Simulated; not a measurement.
# BH₂ (doublet): correlated methods under varied settings at a displaced geometry (v2)

What do other methods and options give for BH₂ (doublet) at this geometry, and how long do they take?

Computed with an electronic-structure code, Gaussian basis. Level: the settings change from run to run.

24 further runs of the same task are left out: 5 for a known fault of the program, 8 that didn't finish, 11 set aside as unsound or not needed.

## 1. The geometry

The geometry is a PBE0/def2-TZVP stationary point (not a proven minimum) with its atoms shifted at random (size 0.100 Å).

3 atoms, charge 0, spin multiplicity 2.

Atoms are counted from 1 here; the program's logs count them from 0.

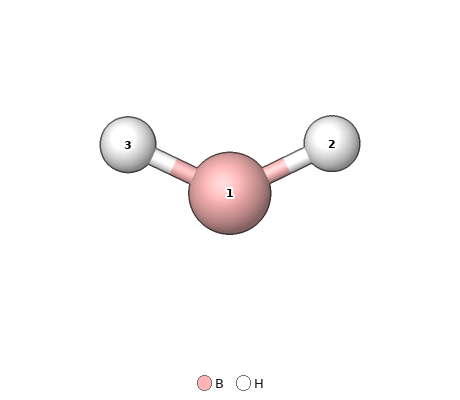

The geometry (boron pink, hydrogen white); atoms are numbered from 1 in the order of the file.

Geometry (Å):

```xyz
3
charge 0, multiplicity 2
B     0.0199   -0.0788   -0.0012
H    -0.1450    0.4387   -1.0666
H    -0.0684    0.4062    1.0792
```

## 2. BCCD/def2-SVPD

Contents of in.yaml:

```yaml
crystal:
  periodic: [false, false, false]
  atoms:
    - {symbol: B, position_ang: [0.019891, -0.078774, -0.001179]}
    - {symbol: H, position_ang: [-0.144983, 0.438672, -1.066594]}
    - {symbol: H, position_ang: [-0.068363, 0.406249, 1.079242]}
basis:
  gaussian: {orbitals: def2-SVPD, fitting: {mean_field: def2-universal-jkfit}}
magnetization: {spin_polarized: true, initial_magnetization: 1}
hamiltonian: {xc: {name: B3LYP}}
correlation: {method: bccd, electrons: all, diis_vectors: 1}
scf: {lower_state_search: full}
```

Run with:

```console
> dft run in.yaml --threads 1 --pin off --events-out ev --progress --plain --max-ram 2393MiB
```

What it wrote (excerpt; [...] marks lines left out):

```text
Functional definition: B3LYP
  name "B3LYP"
  cite "Stephens, Devlin, Chabalowski & Frisch, J. Phys. Chem. 98, 11623 (1994) doi:10.1021/j100096a001"
  cite "Becke, Phys. Rev. A 38, 3098 (1988) doi:10.1103/PhysRevA.38.3098"
  cite "Lee, Yang & Parr, Phys. Rev. B 37, 785 (1988) doi:10.1103/PhysRevB.37.785"
  cite "Vosko, Wilk & Nusair, Can. J. Phys. 58, 1200 (1980) doi:10.1139/p80-159"
[...]
111 factors; integrals over basis functions are off by at most 2.8e-1 eV
[...]
mean field -705.21124996 eV, -25.9160354267 hartree, gradient 1.6e-6 eV, S^2 0.751350; 4 other end points of the search recorded, 0 dependent functions left out
reference -700.09980484 eV, -25.7281932832 hartree; 4, 3 occupied and 32, 33 virtual orbitals, 111 factors
second order -1.98695139 eV of doubles, -0.07198476 eV of singles
cycle   1  -2.43189301 eV  change   -3.7e-1 eV  update   3.9e-2
[...]
cycle  10  -2.56223946 eV  change    5.3e-6 eV  update   8.4e-6
Total energy: -702.66204430 eV, -25.8223538466 hartree
```

It took 0.84 s on 1 thread of Arm Neoverse V2, shared host.

From the report: ⟨S²⟩ of the determinant 0.751 (pure doublet: 0.75); correlation -2.5622 eV; largest double amplitude 0.05.

## 3. MRCISD+Q(3,8)/6-31G*

Contents of in.yaml:

```yaml
crystal:
  periodic: [false, false, false]
  atoms:
    - {symbol: B, position_ang: [0.019891, -0.078774, -0.001179]}
    - {symbol: H, position_ang: [-0.144983, 0.438672, -1.066594]}
    - {symbol: H, position_ang: [-0.068363, 0.406249, 1.079242]}
basis:
  gaussian: {orbitals: "6-31G*"}
magnetization: {spin_polarized: false, initial_magnetization: 1}
correlation: {method: fic_mrcisd_q, electrons: outside_noble_gas, active_space: {window: {electrons: 3, orbitals: 8}}}
```

Same command.

What it wrote (excerpt; [...] marks lines left out):

```text
Functional definition: HF
  name "HF"
  cite "Fock, Z. Phys. 61, 126 (1930) doi:10.1007/BF01340294"
  parent pbe
[...]
203 factors; integrals over basis functions are off by at most 6.5e-4 eV
[...]
mean field -700.65412881 eV, -25.7485643134 hartree, gradient 3.0e-6 eV, S^2 0.750000; 2 other end points of the search recorded, 0 dependent functions left out
reference -700.65412881 eV, -25.7485643134 hartree; 4, 3 occupied and 15, 16 virtual orbitals, 203 factors
state -701.50400210 eV, -25.7797965807 hartree
contracted CI cycle   1: correlation 0.00000000 eV, 0.0000000000 hartree, residual 8.18e0 eV
contracted CI cycle   2: correlation -1.01279731 eV, -0.0372196145 hartree, residual 2.25e0 eV
contracted CI cycle   3: correlation -1.10235262 eV, -0.0405107115 hartree, residual 8.63e-1 eV
contracted CI cycle   4: correlation -1.11683925 eV, -0.0410430853 hartree, residual 3.08e-1 eV
contracted CI cycle   5: correlation -1.11853617 eV, -0.0411054460 hartree, residual 1.04e-1 eV
contracted CI cycle   6: correlation -1.11875949 eV, -0.0411136531 hartree, residual 4.52e-2 eV
contracted CI cycle   7: correlation -1.11880437 eV, -0.0411153022 hartree, residual 2.14e-2 eV
contracted CI cycle   8: correlation -1.11881385 eV, -0.0411156507 hartree, residual 9.13e-3 eV
contracted CI cycle   9: correlation -1.11881537 eV, -0.0411157066 hartree, residual 3.62e-3 eV
contracted CI cycle  10: correlation -1.11881561 eV, -0.0411157154 hartree, residual 1.25e-3 eV
contracted CI cycle  11: correlation -1.11881564 eV, -0.0411157164 hartree, residual 4.35e-4 eV
state -701.50400210 eV, -25.7797965807 hartree; corrected -702.64932063 eV, -25.8218862603 hartree
Total energy: -702.64932063 eV, -25.8218862603 hartree
```

Wall time 1.5 s (1 thread of Arm Neoverse V2, shared host).

From the report: 120 determinants; active occupations 1.97, 1.00, 0.02, 0.01, 0.01, 0.00, 0.00, 0.00.

## 4. BCCD(T)/def2-SVPD

Contents of in.yaml:

```yaml
crystal:
  periodic: [false, false, false]
  atoms:
    - {symbol: B, position_ang: [0.019891, -0.078774, -0.001179]}
    - {symbol: H, position_ang: [-0.144983, 0.438672, -1.066594]}
    - {symbol: H, position_ang: [-0.068363, 0.406249, 1.079242]}
basis:
  gaussian: {orbitals: def2-SVPD}
magnetization: {spin_polarized: false, initial_magnetization: 1}
hamiltonian: {xc: {name: PBE}}
correlation: {method: bccd_t, electrons: all}
```

Same command.

What it wrote (excerpt; [...] marks lines left out):

```text
Functional definition: PBE
  name "PBE"
  cite "Perdew, Burke & Ernzerhof, Phys. Rev. Lett. 77, 3865 (1996) doi:10.1103/PhysRevLett.77.3865"
  parent pbe
[...]
359 factors; integrals over basis functions are off by at most 1.3e-3 eV
[...]
mean field -703.49900215 eV, -25.8531114803 hartree, gradient 2.9e-6 eV, S^2 0.750000; 6 other end points of the search recorded, 0 dependent functions left out
[...]
reference -700.02636138 eV, -25.7254942857 hartree; 4, 3 occupied and 32, 33 virtual orbitals, 359 factors
second order -2.01033343 eV of doubles, -0.12586075 eV of singles
cycle   1  -2.51071466 eV  change   -3.8e-1 eV  update   3.9e-2
[...]
cycle   9  -2.63651345 eV  change    5.7e-7 eV  update   3.2e-6
perturbative correction -0.03889831 eV, -0.0014294866 hartree
Total energy: -702.70177313 eV, -25.8238138543 hartree
```

Run time: 1.3 s. Hardware: 1 thread of Arm Neoverse V2, shared host.

From the report: correlation -2.6754 eV; largest double amplitude 0.05.

## 5. NEVPT2(5,7)/def2-SVPD

Changes to in.yaml since step 4:

```diff
@@ -9,3 +9,3 @@
 magnetization: {spin_polarized: false, initial_magnetization: 1}
-hamiltonian: {xc: {name: PBE}}
-correlation: {method: bccd_t, electrons: all}
+correlation: {method: sc_nevpt2, electrons: outside_noble_gas, active_space: {window: {electrons: 5, orbitals: 7}}}
+scf: {lower_state_search: full}
```

The command is unchanged.

What it wrote (excerpt; [...] marks lines left out):

```text
Functional definition: HF
  name "HF"
  cite "Fock, Z. Phys. 61, 126 (1930) doi:10.1007/BF01340294"
  parent pbe
[...]
359 factors; integrals over basis functions are off by at most 1.3e-3 eV
[...]
mean field -700.16005961 eV, -25.7304076052 hartree, gradient 2.3e-6 eV, S^2 0.750000; 5 other end points of the search recorded, 0 dependent functions left out
reference -700.16005961 eV, -25.7304076052 hartree; 4, 3 occupied and 32, 33 virtual orbitals, 359 factors
state -701.34924514 eV, -25.7741093673 hartree
state -701.34924514 eV, -25.7741093673 hartree; corrected -702.24820758 eV, -25.8071456275 hartree
state -701.31942902 eV, -25.7730136452 hartree
state -701.31942902 eV, -25.7730136452 hartree; corrected -702.22606757 eV, -25.8063319972 hartree
state -701.34924514 eV, -25.7741093673 hartree; corrected -702.24820758 eV, -25.8071456275 hartree
[...]
Total energy: -702.24820758 eV, -25.8071456275 hartree
```

Wall time 3.2 s (1 thread of Arm Neoverse V2, shared host).

From the report: 365 determinants; active occupations 1.97, 1.97, 1.00, 0.02, 0.01, 0.01, 0.01.

## 6. BCCD(T) on UHF/6-31G*

Contents of in.yaml:

```yaml
crystal:
  periodic: [false, false, false]
  atoms:
    - {symbol: B, position_ang: [0.019891, -0.078774, -0.001179]}
    - {symbol: H, position_ang: [-0.144983, 0.438672, -1.066594]}
    - {symbol: H, position_ang: [-0.068363, 0.406249, 1.079242]}
basis:
  gaussian: {orbitals: "6-31G*"}
magnetization: {spin_polarized: true, initial_magnetization: 1}
correlation: {method: bccd_t, electrons: all, diis_vectors: 12}
```

Same command.

What it wrote (excerpt; [...] marks lines left out):

```text
Functional definition: HF
  name "HF"
  cite "Fock, Z. Phys. 61, 126 (1930) doi:10.1007/BF01340294"
  parent pbe
[...]
203 factors; integrals over basis functions are off by at most 6.5e-4 eV
[...]
mean field -700.68126994 eV, -25.7495617313 hartree, gradient 4.3e-6 eV, S^2 0.752293; 3 other end points of the search recorded, 0 dependent functions left out
determinant -700.68126994 eV, -25.7495617313 hartree, with singles and doubles -702.72530791 eV, -25.8246787413 hartree
determinant -699.29216210 eV, -25.6985129599 hartree, with singles and doubles -701.49831007 eV, -25.7795874024 hartree
reference -700.68126994 eV, -25.7495617313 hartree; 4, 3 occupied and 15, 16 virtual orbitals, 203 factors
second order -1.60108118 eV of doubles, -0.00000000 eV of singles
cycle   1  -2.04347389 eV  change    5.6e-4 eV  update   2.3e-3
[...]
cycle   5  -2.04255997 eV  change   -1.3e-6 eV  update   7.9e-6
perturbative correction -0.03190180 eV, -0.0011723696 hartree
Total energy: -702.75573171 eV, -25.8257967955 hartree
```

It took 0.27 s on 1 thread of Arm Neoverse V2, shared host.

From the report: ⟨S²⟩ of the determinant 0.752 (pure doublet: 0.75); correlation -2.0745 eV; largest double amplitude 0.05.

## 7. MRCISD+Q(relaxed)(3,8)/6-31G

Contents of in.yaml:

```yaml
crystal:
  periodic: [false, false, false]
  atoms:
    - {symbol: B, position_ang: [0.019891, -0.078774, -0.001179]}
    - {symbol: H, position_ang: [-0.144983, 0.438672, -1.066594]}
    - {symbol: H, position_ang: [-0.068363, 0.406249, 1.079242]}
basis:
  gaussian: {orbitals: 6-31G}
magnetization: {spin_polarized: false, initial_magnetization: 1}
hamiltonian: {pseudopotentials: {relativity: scalar}}
correlation: {method: fic_mrcisd_q_relaxed, electrons: valence, active_space: {window: {electrons: 3, orbitals: 8}, states: [{multiplicity: 2, weights: [1, 1, 1]}], root: 0}}
```

The command is unchanged.

What it wrote (excerpt; [...] marks lines left out):

```text
Functional definition: HF
  name "HF"
  cite "Fock, Z. Phys. 61, 126 (1930) doi:10.1007/BF01340294"
  parent pbe
[...]
286 factors; integrals over basis functions are off by at most 8.6e-8 eV
[...]
mean field -700.55658837 eV, -25.7449797683 hartree, gradient 2.5e-6 eV, S^2 0.750000; 2 other end points of the search recorded, 0 dependent functions left out
reference -700.55658837 eV, -25.7449797683 hartree; 4, 3 occupied and 9, 10 virtual orbitals, 286 factors
state -701.05135945 eV, -25.7631622700 hartree
state -699.55947803 eV, -25.7083366392 hartree
state -693.86124759 eV, -25.4989305329 hartree
contracted CI cycle   1: correlation 0.00000000 eV, 0.0000000000 hartree, residual 6.96e0 eV
contracted CI cycle   2: correlation -0.86399385 eV, -0.0317511884 hartree, residual 2.27e0 eV
contracted CI cycle   3: correlation -0.95152367 eV, -0.0349678499 hartree, residual 9.79e-1 eV
[...]
contracted CI cycle   6: correlation -1.82425116 eV, -0.0670399938 hartree, residual 3.87e-1 eV
contracted CI cycle   7: correlation -1.82426243 eV, -0.0670404078 hartree, residual 4.31e-1 eV
contracted CI cycle   8: correlation -1.82534491 eV, -0.0670801883 hartree, residual 4.69e-2 eV
contracted CI cycle   9: correlation -1.82540130 eV, -0.0670822603 hartree, residual 2.29e-2 eV
contracted CI cycle  10: correlation -1.82541366 eV, -0.0670827146 hartree, residual 8.85e-3 eV
contracted CI cycle  11: correlation -1.82541520 eV, -0.0670827712 hartree, residual 3.66e-3 eV
contracted CI cycle  12: correlation -1.82541338 eV, -0.0670827044 hartree, residual 4.26e-2 eV
contracted CI cycle  13: correlation -1.82541548 eV, -0.0670827815 hartree, residual 4.66e-3 eV
contracted CI cycle  14: correlation -1.82541560 eV, -0.0670827861 hartree, residual 7.88e-4 eV
state -693.86124759 eV, -25.4989305329 hartree; corrected -695.85568753 eV, -25.5722248486 hartree
Total energy: -702.04363553 eV, -25.7996277434 hartree
Relativity: scalar
```

Run time: 2.6 s. Hardware: 1 thread of Arm Neoverse V2, shared host.

From the report: 120 determinants; active occupations (of the averaged states) 1.65, 0.67, 0.66, 0.01, 0.00, 0.00, 0.00, 0.00.

## 8. MRCISD+Q(relaxed)(5,7)/def2-SVP

Contents of in.yaml:

```yaml
crystal:
  periodic: [false, false, false]
  atoms:
    - {symbol: B, position_ang: [0.019891, -0.078774, -0.001179]}
    - {symbol: H, position_ang: [-0.144983, 0.438672, -1.066594]}
    - {symbol: H, position_ang: [-0.068363, 0.406249, 1.079242]}
basis:
  gaussian: {orbitals: def2-SVP}
magnetization: {spin_polarized: false, initial_magnetization: 1}
correlation: {method: fic_mrcisd_q_relaxed, electrons: all, active_space: {window: {electrons: 5, orbitals: 7}}}
```

The command is unchanged.

What it wrote (excerpt; [...] marks lines left out):

```text
Functional definition: HF
  name "HF"
  cite "Fock, Z. Phys. 61, 126 (1930) doi:10.1007/BF01340294"
  parent pbe
[...]
250 factors; integrals over basis functions are off by at most 8.4e-4 eV
[...]
mean field -700.14647055 eV, -25.7299082166 hartree, gradient 3.4e-6 eV, S^2 0.750000; 2 other end points of the search recorded, 0 dependent functions left out
reference -700.14647055 eV, -25.7299082166 hartree; 4, 3 occupied and 20, 21 virtual orbitals, 250 factors
state -701.31318184 eV, -25.7727840655 hartree
contracted CI cycle   1: correlation 0.00000000 eV, 0.0000000000 hartree, residual 9.66e0 eV
contracted CI cycle   2: correlation -1.16592980 eV, -0.0428471298 hartree, residual 2.48e0 eV
contracted CI cycle   3: correlation -1.24123702 eV, -0.0456146191 hartree, residual 8.22e-1 eV
contracted CI cycle   4: correlation -1.25128082 eV, -0.0459837219 hartree, residual 3.55e-1 eV
[...]
contracted CI cycle   9: correlation -1.28121171 eV, -0.0470836620 hartree, residual 2.13e-2 eV
contracted CI cycle  10: correlation -1.28121831 eV, -0.0470839045 hartree, residual 9.07e-3 eV
contracted CI cycle  11: correlation -1.28121968 eV, -0.0470839548 hartree, residual 4.74e-3 eV
contracted CI cycle  12: correlation -1.28122011 eV, -0.0470839707 hartree, residual 2.89e-3 eV
contracted CI cycle  13: correlation -1.28122028 eV, -0.0470839768 hartree, residual 1.78e-3 eV
contracted CI cycle  14: correlation -1.28122033 eV, -0.0470839786 hartree, residual 8.78e-4 eV
state -701.28572767 eV, -25.7717751433 hartree; corrected -702.59824280 eV, -25.8200091849 hartree
state -701.28572767 eV, -25.7717751433 hartree; corrected -702.59824280 eV, -25.8200091849 hartree
the orbitals are reached from a further start. From the first start the search ends at -701.31312220 eV, -25.7727818737 hartree
WARN: the results are in doubt because another end's mean lies 0.027 eV lower, and its corrected mean 0.002 eV higher
Total energy: -702.59824280 eV, -25.8200091849 hartree
In doubt: another end's mean lies 0.027 eV lower, and its corrected mean 0.002 eV higher
```

It took 4.1 s on 1 thread of Arm Neoverse V2, shared host.

From the report: 390 determinants; active occupations 1.98, 1.97, 1.00, 0.02, 0.02, 0.01, 0.00. The program marks this result as in doubt; its last lines say why.

## 9. CISDT/cc-pVDZ

Contents of in.yaml:

```yaml
crystal:
  periodic: [false, false, false]
  atoms:
    - {symbol: B, position_ang: [0.019891, -0.078774, -0.001179]}
    - {symbol: H, position_ang: [-0.144983, 0.438672, -1.066594]}
    - {symbol: H, position_ang: [-0.068363, 0.406249, 1.079242]}
basis:
  gaussian: {orbitals: cc-pVDZ}
magnetization: {spin_polarized: false, initial_magnetization: 1}
correlation: {active_space: {ras: {orbitals: [2, 1, 20], electrons: 5, max_holes: 3, max_particles: 3}, fixed_orbitals: true}}
output: {forces: true}
```

Same command.

What it wrote (excerpt; [...] marks lines left out):

```text
Functional definition: HF
  name "HF"
  cite "Fock, Z. Phys. 61, 126 (1930) doi:10.1007/BF01340294"
  parent pbe
[...]
219 factors; integrals over basis functions are off by at most 1.2e-3 eV
[...]
mean field -700.73966076 eV, -25.7517075546 hartree, gradient 2.0e-6 eV, S^2 0.750000; 2 other end points of the search recorded, 0 dependent functions left out
reference -700.73966076 eV, -25.7517075546 hartree; 4, 3 occupied and 20, 21 virtual orbitals, 219 factors
state -703.11795865 eV, -25.8391083898 hartree
[...]
Total energy: -703.11795865 eV, -25.8391083898 hartree
Atom 0 at     0.019891    -0.078774    -0.001179 Å, force     0.073385    -0.315579    -0.202323 eV/Å
Atom 1 at    -0.144983     0.438672    -1.066594 Å, force    -0.037112     0.116752    -0.237623 eV/Å
Atom 2 at    -0.068363     0.406249     1.079242 Å, force    -0.036272     0.198827     0.439946 eV/Å
Dipole moment:    -0.021715     0.086307     0.003732 e Å
```

It took 0.54 s on 1 thread of Arm Neoverse V2, shared host.

From the report: 26,909 determinants.

## 10. BCCD/cc-pVTZ

Contents of in.yaml:

```yaml
crystal:
  periodic: [false, false, false]
  atoms:
    - {symbol: B, position_ang: [0.019891, -0.078774, -0.001179]}
    - {symbol: H, position_ang: [-0.144983, 0.438672, -1.066594]}
    - {symbol: H, position_ang: [-0.068363, 0.406249, 1.079242]}
basis:
  gaussian: {orbitals: cc-pVTZ}
magnetization: {spin_polarized: true, initial_magnetization: 1}
hamiltonian: {xc: {name: B3LYP}}
correlation: {method: bccd, electrons: valence}
output: {forces: true}
```

Launched as before.

What it wrote (excerpt; [...] marks lines left out):

```text
Functional definition: B3LYP
  name "B3LYP"
  cite "Stephens, Devlin, Chabalowski & Frisch, J. Phys. Chem. 98, 11623 (1994) doi:10.1021/j100096a001"
  cite "Becke, Phys. Rev. A 38, 3098 (1988) doi:10.1103/PhysRevA.38.3098"
  cite "Lee, Yang & Parr, Phys. Rev. B 37, 785 (1988) doi:10.1103/PhysRevB.37.785"
  cite "Vosko, Wilk & Nusair, Can. J. Phys. 58, 1200 (1980) doi:10.1139/p80-159"
[...]
325 factors; integrals over basis functions are off by at most 8.8e-4 eV
[...]
mean field -706.03075893 eV, -25.9461518260 hartree, gradient 2.1e-6 eV, S^2 0.751460; 2 other end points of the search recorded, 0 dependent functions left out
1 core orbitals not correlated: weight in the atoms' cores, before any rotation towards them, 1.000 or more for the frozen orbitals, at most 0.000 for the correlated occupied ones
reference -700.83810667 eV, -25.7553253751 hartree; 3, 2 occupied and 54, 55 virtual orbitals, 325 factors
second order -2.30630235 eV of doubles, -0.08704343 eV of singles
cycle   1  -2.72701469 eV  change   -3.3e-1 eV  update   3.9e-2
[...]
cycle  11  -2.85368124 eV  change    1.0e-7 eV  update   3.2e-7
[...]
Total energy: -703.69178792 eV, -25.8601962265 hartree
Atom 0 at     0.019891    -0.078774    -0.001179 Å, force    -0.024683     0.075147    -0.177907 eV/Å
Atom 1 at    -0.144983     0.438672    -1.066594 Å, force     0.025535    -0.080499     0.162165 eV/Å
Atom 2 at    -0.068363     0.406249     1.079242 Å, force    -0.000852     0.005352     0.015742 eV/Å
Dipole moment:    -0.023311     0.092627     0.003841 e Å
```

Wall time 3.5 s (1 thread of Arm Neoverse V2, shared host); peak memory 0.25 GiB.

From the report: ⟨S²⟩ of the determinant 0.751 (pure doublet: 0.75); correlation -2.8537 eV; largest double amplitude 0.04.

## 11. The runs in one table

Where basis and cores are those of an earlier UCCSDT(Q)/cc-pVTZ run (-703.7818 eV), and the state is the same kind, the miss against it is given. † marks a result that the program doubts.

```
                                                                   level         correlated  functions  energy (eV)  from UCCSDT(Q) (meV)    time
                                      BCCD/def2-SVPD (on B3LYP orbitals)                all         36    -702.6620                        0.84 s
                                                    MRCISD+Q(3,8)/6-31G*  outside noble gas         19    -702.6493                         1.5 s
                                     BCCD(T)/def2-SVPD (on PBE orbitals)                all         36    -702.7018                         1.3 s
                                                   NEVPT2(5,7)/def2-SVPD  outside noble gas         36    -702.2482                         3.2 s
                                                   BCCD(T) on UHF/6-31G*                all         19    -702.7557                        0.27 s
MRCISD+Q(relaxed)(3,8)/6-31G (lowest root of an average, relativity set)            valence         13    -702.0436                         2.6 s
                                       MRCISD+Q(relaxed)(5,7)/def2-SVP †                all         24    -702.5982                         4.1 s
                                                           CISDT/cc-pVDZ            valence         24    -703.1180                        0.54 s
                                        BCCD/cc-pVTZ (on B3LYP orbitals)            valence         58    -703.6918                  90.0   3.5 s
```

## 12. Outcome

| quantity | value |
| --- | --- |
| runs | 9 |
| quickest | BCCD(T) on UHF/6-31G*, 0.27 s |
| slowest | MRCISD+Q(relaxed)(5,7)/def2-SVP †, 4.1 s |

What this shows: Total energies in different bases, with other cores or another treatment of relativity can't be set against each other. MRCISD+Q(relaxed)(5,7)/def2-SVP † took 15 times as long as BCCD(T) on UHF/6-31G*; the jobs differ in more than the method. Cores frozen from Kohn-Sham orbitals shift the total energy.
